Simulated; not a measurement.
## Geometry relaxation of Zr$_{4}$SiS$_{8}$Cl$_{4}$ (part 1 of 3)

- system: Zr$_{4}$SiS$_{8}$Cl$_{4}$ (slab, 17 atoms in the cell)
- method: DFT PBE+D3(BJ), scalar-relativistic, plane waves, PAW, no spin polarisation

The structure derives from an entry of the Crystallography Open Database. The input holds or restrains some coordinates. Forces given for the steps count only the free coordinates. It belongs to a series of runs on one base structure; here: 1 SiCl4 a cell, donor, over a hollow S-S-S site.

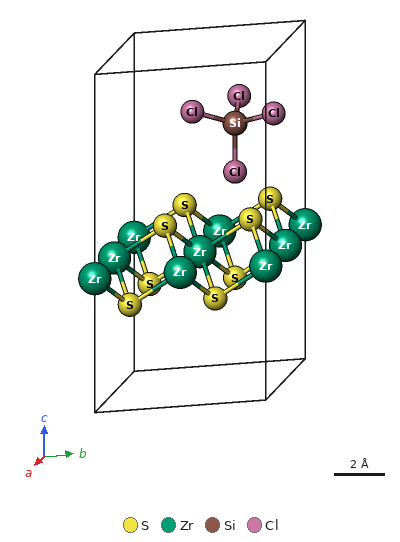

The structure as given in the input (ball-and-stick view of the cell of the calculation, with the vacuum cut short, seen slightly off an axis). An atom can appear more than once, as a periodic image.

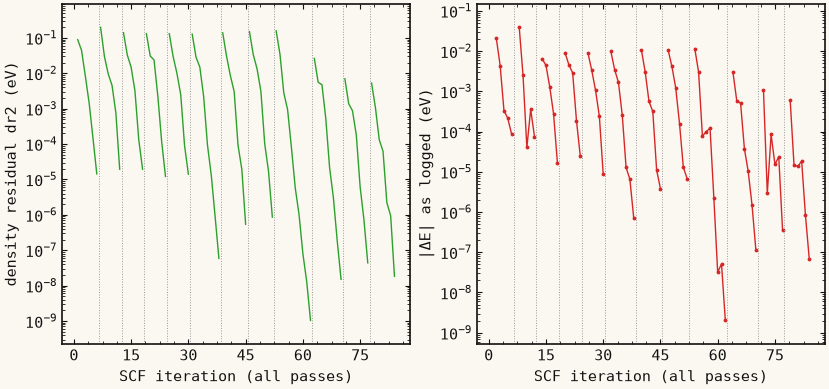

Convergence of the self-consistent field: density residual dr2 and size of the energy change against the SCF iteration. The dotted lines part the SCF passes of the relaxation: geometry steps, rejected trials and re-solves on a re-selected basis. The 12 passes take 6 to 10 iterations each, 84 in all.

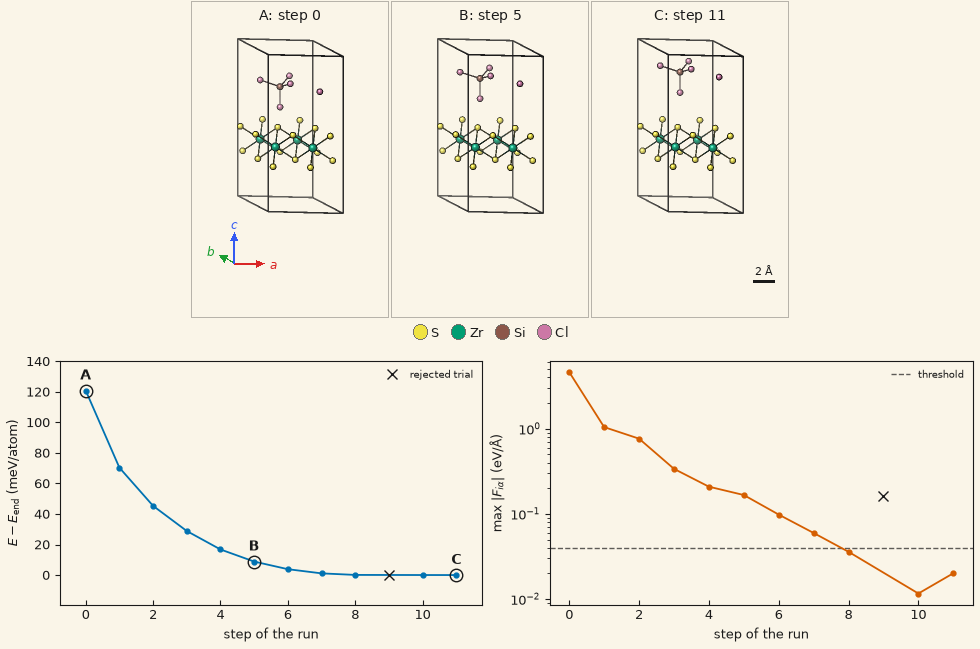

Frames of the restrained relaxation (ball-and-stick view of the cell of the calculation, with the vacuum cut short (origin shifted), with bonded neighbours outside it, seen slightly off an axis) above the curves, on which the letters mark them (the first geometry is step 0 here and step 1 in the log).

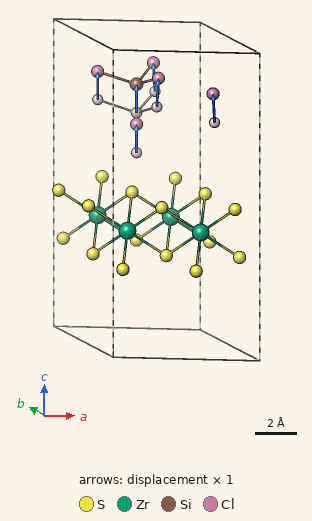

Start (faint) and end (solid) with the displacements as blue arrows, at true length (ball-and-stick view of the cell of the calculation, with the vacuum cut short (origin shifted), with bonded neighbours outside it, seen slightly off an axis). The largest moves, 1.45 Å, are those of Si13, Cl14, Cl16 and Cl17. Largest moves by element: Cl 1.45 Å, Si 1.45 Å. S and Zr stay in place. The cell stays as it was. Distances before and after: Si13–Cl14 2.030 → 2.038 Å, Si13–Cl15 2.030 → 2.034 Å. After 11 geometry steps the energy has fallen by 121 meV per atom. Largest force component: 4.6 eV/Å at the start, 0.02 eV/Å at the end. The line search rejected the trial step at point 9 (counted from 0) and went back. (Atoms are counted from 1 in the order of the input.)

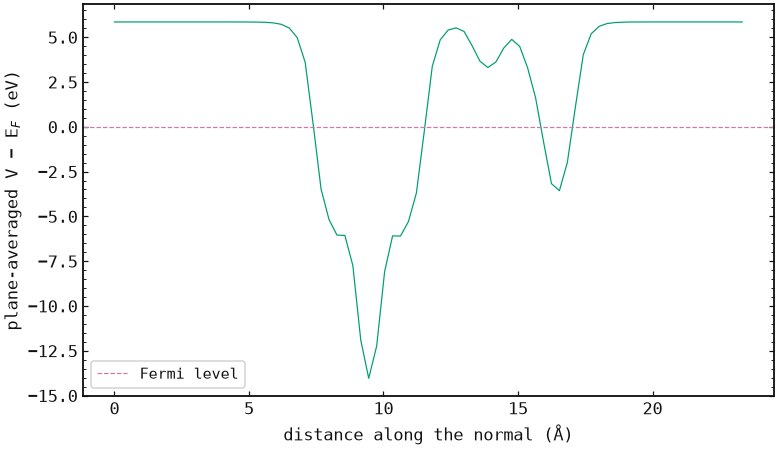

Plane average of the electrostatic potential energy of an electron across the cell, from the Fermi level. The vacuum level lies 5.85 eV above the Fermi level.

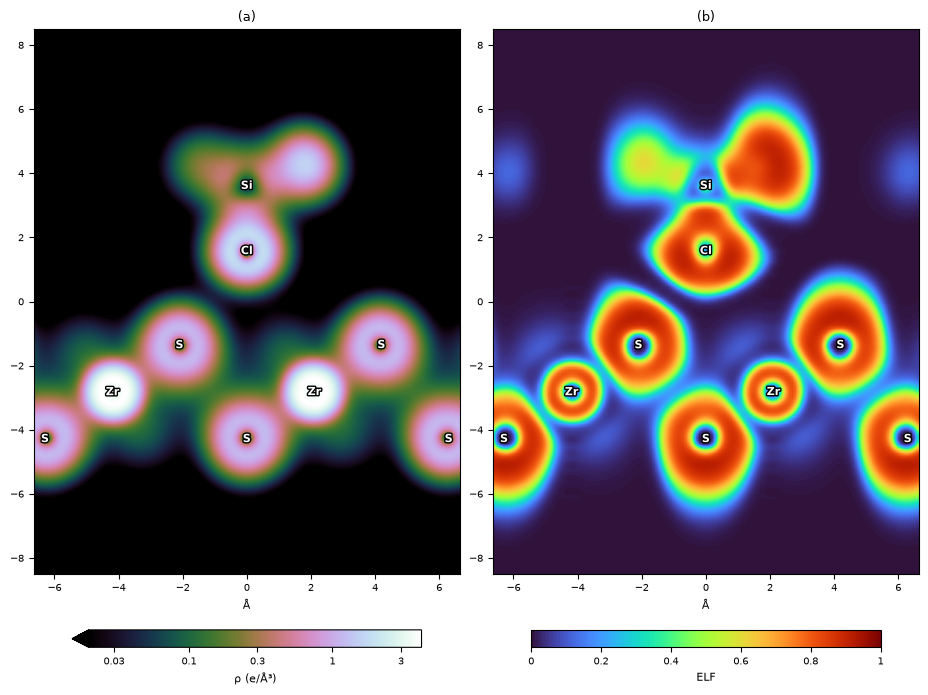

(a) valence electron density; (b) electron localisation function on the (110) plane of the calculation cell, a cut from vacuum to vacuum. Si–Cl (2.03 Å): the density is about 0.96 e/Å³ at the midpoint; the ELF peaks at about 0.85 between the atoms, which marks a shared but strongly polarised pair. Zr–S (2.56 Å): ρ at the midpoint is about 0.44 e/Å³; the ELF is about 0.40 at the midpoint. The density dies away to nearly zero in the vacuum. The strong features right at Zr lie inside the PAW spheres (semicore, d or f shells) and say nothing about bonding. In a PAW calculation such maps are meaningful between the atoms, not at the nuclei.

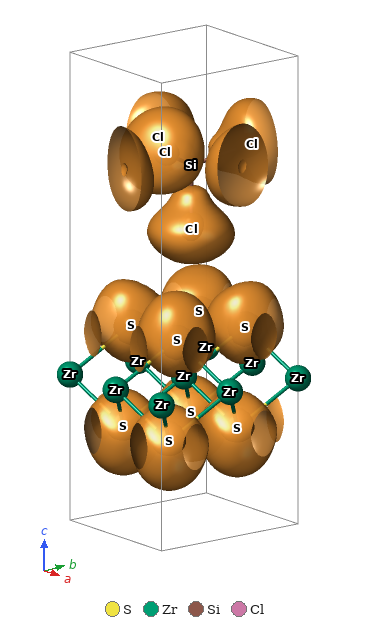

Isosurface of the ELF at 0.7 (orange), seen slightly off an axis. Core shells and regions of very low density are left out. Sticks mark near contacts. Profiles from the grid: Si–Cl (2.03 Å): the ELF peaks at about 0.85 between the atoms, which marks a shared but strongly polarised pair. Zr–S (2.56 Å): the ELF is about 0.40 at the midpoint.

These pictures come from the run below.

Input file
```yaml
crystal:
  lattice:
    - [7.2700394428, 0.0, 0.0]
    - [-3.6350197214, 6.296038844, 0.0]
    - [0.0, 0.0, 23.628108756]
  atoms:
    - { symbol: S, position: [0.3333333333, 0.1666666667, 0.3385797858] }
    - { symbol: S, position: [0.3333333333, 0.6666666667, 0.3385797858] }
    - { symbol: S, position: [0.8333333333, 0.1666666667, 0.3385797858] }
    - { symbol: S, position: [0.8333333333, 0.6666666667, 0.3385797858] }
    - { symbol: Zr, position: [0.0, 0.0, 0.4005393671] }
    - { symbol: Zr, position: [0.0, 0.5, 0.4005393671] }
    - { symbol: Zr, position: [0.5, 0.0, 0.4005393671] }
    - { symbol: Zr, position: [0.5, 0.5, 0.4005393671] }
    - { symbol: S, position: [0.1666666667, 0.3333333333, 0.4624996076] }
    - { symbol: S, position: [0.1666666667, 0.8333333333, 0.4624996076] }
    - { symbol: S, position: [0.6666666667, 0.3333333333, 0.4624996076] }
    - { symbol: S, position: [0.6666666667, 0.8333333333, 0.4624996076] }
    - { symbol: Si, position: [0.3333333333, 0.6666666667, 0.611897938] }
    - { symbol: Cl, position: [0.3742297843, 0.4262454119, 0.6405375557] }
    - { symbol: Cl, position: [0.3333333333, 0.6666666667, 0.5259833174] }
    - { symbol: Cl, position: [0.5737610419, 0.947979711, 0.6405375557] }
    - { symbol: Cl, position: [0.0520249033, 0.6257808344, 0.6405375557] }
basis:
  ecutwfc: 420
kpoints:
  mp_grid: { grid: [3, 3, 1] }
hamiltonian:
  xc: pbe
  dispersion: d3bj
scf:
  occupations: { method: gaussian, width: 0.05 }
output:
  forces: true
  eigenvalues: true
  write_density: true
  write_potential: true
  elf: true
  volumetric_format: npy
relax:
  adjacent_minimum: "off"
  f_tol: 0.04
  max_steps: 100
  constraints: [{ sites: [0, 1, 2, 3] }]
efield:
  axis: 3
  dipole_correction: true
  ramp_width: 0.04
```

Command:
```bash
dft run input.yaml --threads 2 --pin off --max-ram 5120MiB --backend cpu --events-out ev --progress --plain --runs-dir out
```

What the program printed
```
Warning: the atoms were moved onto the symmetric positions of the space group found under crystal.symmetry.tolerance 1.0e-5 (fractional; no operation is sought that the atoms, as they stand in a round, miss by more than twice it, and no atom is moved by as much as it), and the run uses the moved positions. Before a round's move an operation carried an atom to 6.30e-5 Å from where it should land, the largest such distance. Atom 13 (counting from 0) moved farthest, by 4.62e-5 Å; the longest move in fractions of the cell, of whichever atom, is 0.76 of the tolerance, in 1 round. To run the atoms as typed, lower crystal.symmetry.tolerance until the operations that they miss are no longer found, or set crystal.symmetry.detect: false (a key that needs symmetry detection or time reversal refuses this as the deck is read). The positions used, in the order of the run's atom list: position: [0.3333333333333333, 0.16666666666666663, 0.3385797858]; position: [0.3333333333333333, 0.6666666666666666, 0.3385797858]; position: [0.8333333333333333, 0.16666666666666663, 0.3385797858]; position: [0.8333333333333334, 0.6666666666666666, 0.3385797858]; position: [-2.1008852311630005e-17, 8.707657516451818e-18, 0.4005393671]; position: [-2.1008852311630005e-17, 0.5, 0.4005393671]; position: [0.5, 8.707657516451818e-18, 0.4005393671]; position: [0.5, 0.5, 0.4005393671]; position: [0.16666666666666666, 0.3333333333333333, 0.4624996076]; position: [0.16666666666666663, 0.8333333333333333, 0.4624996076]; position: [0.6666666666666666, 0.33333333333333337, 0.4624996076]; position: [0.6666666666666666, 0.8333333333333334, 0.4624996076]; position: [0.3333333333333333, 0.6666666666666666, 0.611897938]; position: [0.37422253966666663, 0.42624281296666666, 0.6405375557]; position: [0.3333333333333333, 0.6666666666666666, 0.5259833174]; position: [0.5737571870333333, 0.9479797267, 0.6405375557]; position: [0.05202027329999998, 0.6257774603333333, 0.6405375557]; The lattice was moved too: crystal.lattice keeps the space group found at crystal.symmetry.tolerance 1.0e-5 only nearly: the operation that it misses by the most changes a squared length by the fraction 5.59e-12. The run uses the lattice that is a stretch of the typed one, with no rotation, onto the one that keeps every operation to a double's rounding (on a very oblique basis the stretch itself rounds by more); the deck's lattice vector that moved farthest moved by 1.17e-11 Å. To run the lattice as typed, set crystal.symmetry.detect: false, as for the atoms. crystal.lattice made exact, in Å and degrees: [[7.27003944281174, 0.0, 0.0], [-3.63501972140587, 6.296038843989832, 0.0], [0.0, 0.0, 23.628108756]]. Pasted over the deck's crystal.lattice, beside positions in fractional coordinates, it runs the same cell (given as lengths and angles, that cell in the form's own orientation, a rigid turn of the misfit's size from the one run here, for which a checkpoint.post_process_only pass over this run's state can be refused: where this run relaxes nothing, give such a pass this deck's own crystal.lattice, as typed; behind a relaxation, as crystal.lattice, the state's own cell, identity.cell in its checkpoint.json), and a matrix so pasted ends this notice, except on a very skew basis of the lattice, where the rounding of the pasted numbers themselves can read as a misfit: the cell is then moved again, and that move is told again. The lattice as run is in this notice's lattice.as_run_ang field (Run.prep()["deck_notices"] in Python, the deck_notice line of an events file, deck_notices of dft run --dry-run=json, or deck_notices in record.json in the deck's checkpoint.write directory).
Engine: dft, aarch64-unknown-linux-gnu
Pseudopotentials: kind: paw
Pseudopotential: S, paw, valence charge 6, recommended cutoff 420 eV (normal), S.paw
Pseudopotential: Zr, paw, valence charge 12, recommended cutoff 420 eV (normal), Zr.paw
Pseudopotential: Si, paw, valence charge 4, recommended cutoff 420 eV (normal), Si.paw
Pseudopotential: Cl, paw, valence charge 7, recommended cutoff 420 eV (normal), Cl.paw
Functional definition: PBE
  parameter kappa = 0.804
  parameter beta = 0.06672455060314922
  exchange = pbe_x(kappa = kappa, mu = beta*pi^2/3)
  correlation = pbe_c(beta = beta)
Crystal: 17 atoms, lattice volume = 1081.516 Å³
Basis set: ecut = 420 eV, 21043 PW (Γ), exchange–correlation on 100×100×320 points (8 copies of the dense FFT grid, shifted against one another)
Bands: 81, of which v1, the nominal top of the filled ones, is band 64 counted from 1 (63 counted from 0)
Symmetry: 3 space group operations
Space group: P3 (ITA 143), of the structure as read, at distance tolerance 1.0e-4 Å
k-points: 3 of 9 (time reversal used)
Non-local potential: S, projectors of the file, l = 0: 2, l = 1: 2, l = 2: 2
Non-local potential: Zr, projectors of the file, l = 0: 3, l = 1: 2, l = 2: 2, l = 3: 2
Non-local potential: Si, projectors of the file, l = 0: 2, l = 1: 2, l = 2: 2
Non-local potential: Cl, projectors of the file, l = 0: 2, l = 1: 2, l = 2: 2
PAW form: soft (Blöchl's): semilocal exchange-correlation on the pseudo side does not see the compensation charge
PAW one-centre angular grid: S, 110 points (default); XC on 64 Gauss nodes
PAW one-centre angular grid: Zr, 590 points (default); XC on 64 Gauss nodes
PAW one-centre angular grid: Si, 110 points (default); XC on 64 Gauss nodes
PAW one-centre angular grid: Cl, 110 points (default); XC on 64 Gauss nodes
Initial density: superposition of atomic densities (neutral atoms: chi_scale 0, normalization atom), corrected by the library's trained network
Initial wavefunctions: pseudopotential atomic-orbital guess
Functional: x = pbe(κ = 0.804, μ = 0.2195149727645171), c = pbe(β = 0.06672455060314922)
SCF iter   1: F=—  HF=-28932.011247 eV  |F-HF|=—  |Δ(HF+E_count)|=         —  Δρ=1.56e-3  dr2=8.92e-2  ethr=1.77e-3  p=0.113 e·Å  D=1.90e-2 V/Å  ΔV_dip=-0.45 eV  dr2_dipole=1.22e-2  V_vac-E_F(+/−)=5.39/5.84 eV  ⟨swp⟩=9.0  Hψ=1198  notcnv=0  defer=1
efield: sawtooth ramp at fractional position 0.9696 (placed from the atoms, in the widest stretch of the axis that holds none; the zero of the levels goes with the place), width 0.0400; the density the first Hamiltonian is built on has a dipole p = 0.113 e·Å; the dipole correction subtracts the counter field D = 1.90e-2 V/Å, which shifts the + side's vacuum level by -0.45 eV against the − side's; the planar-averaged density in the ramp window peaks in size at 1.7e-5 e/Å³
preconditioner: auto → Resta (q_TF=auto, 1.912 Å⁻¹)  ε∞=2.7  [insulator: Δε(μ)=1.043 eV  Ē_g=8.591 eV  σ=0.050 eV  W_gap=1.00  n_scr=134 (ndim 8)  ℏωp=11.1 eV  f_vac=0.610  D(μ)=0.00/eV (n_scr^D=0)  ε∞_Penn≈2.7  vacuum switching on, ρ_ref=5.4e-3 e/Å³]
SCF iter   2: F=—  HF=-28931.990695 eV  |F-HF|=—  |Δ(HF+E_count)|=   2.06e-2  Δρ=9.72e-4  dr2=4.48e-2  ethr=6.97e-5  p=0.027 e·Å  D=4.48e-3 V/Å  ΔV_dip=-0.11 eV  dr2_dipole=4.15e-3  V_vac-E_F(+/−)=5.69/5.80 eV  ⟨swp⟩=2.0  Hψ=421  notcnv=0  defer=28
SCF iter   3: F=—  HF=-28931.986312 eV  |F-HF|=—  |Δ(HF+E_count)|=   4.38e-3  Δρ=4.74e-4  dr2=8.39e-3  ethr=3.50e-5  p=0.053 e·Å  D=8.93e-3 V/Å  ΔV_dip=-0.21 eV  dr2_dipole=2.39e-3  V_vac-E_F(+/−)=5.67/5.88 eV  ⟨swp⟩=2.0  Hψ=290  notcnv=0  defer=28
SCF iter   4: F=—  HF=-28931.985977 eV  |F-HF|=—  |Δ(HF+E_count)|=   3.34e-4  Δρ=2.39e-4  dr2=1.44e-3  ethr=6.55e-6  p=0.029 e·Å  D=4.81e-3 V/Å  ΔV_dip=-0.11 eV  dr2_dipole=4.60e-5  V_vac-E_F(+/−)=5.76/5.87 eV  ⟨swp⟩=2.0  Hψ=287  notcnv=0  defer=28
SCF iter   5: F=—  HF=-28931.986191 eV  |F-HF|=—  |Δ(HF+E_count)|=   2.14e-4  Δρ=9.73e-5  dr2=1.48e-4  ethr=1.12e-6  p=0.021 e·Å  D=3.51e-3 V/Å  ΔV_dip=-0.08 eV  dr2_dipole=4.23e-6  V_vac-E_F(+/−)=5.81/5.89 eV  ⟨swp⟩=2.0  Hψ=314  notcnv=0  defer=28
SCF iter   6: F=-28931.986280 eV  HF=-28931.986278 eV  |F-HF|=2.16e-6  |Δ(HF+E_count)|=   8.69e-5  Δρ=3.45e-5  dr2=1.44e-5  ethr=3.12e-8  p=0.018 e·Å  D=3.08e-3 V/Å  ΔV_dip=-0.07 eV  dr2_dipole=1.60e-8  V_vac-E_F(+/−)=5.82/5.89 eV  ⟨swp⟩=23.3  Hψ=2645  notcnv=0
SCF 1 converged in 6 iterations: F = -28931.986280 eV  dr2 = 1.44e-5
  greatest PAW one-centre occupation: 0.995 electrons in one spin orbital (limit 2), on the Zr atom at site 4 (counted from 0), in its partial waves of l = 0
```

Cost: the PBE+D3(BJ) relaxation behind this (17 atoms in its input) needed 3.9 min (wall time) on 2 threads of Arm Neoverse V1, with a peak memory of 1.4 GiB. The host was shared with other jobs. The program was a development build.
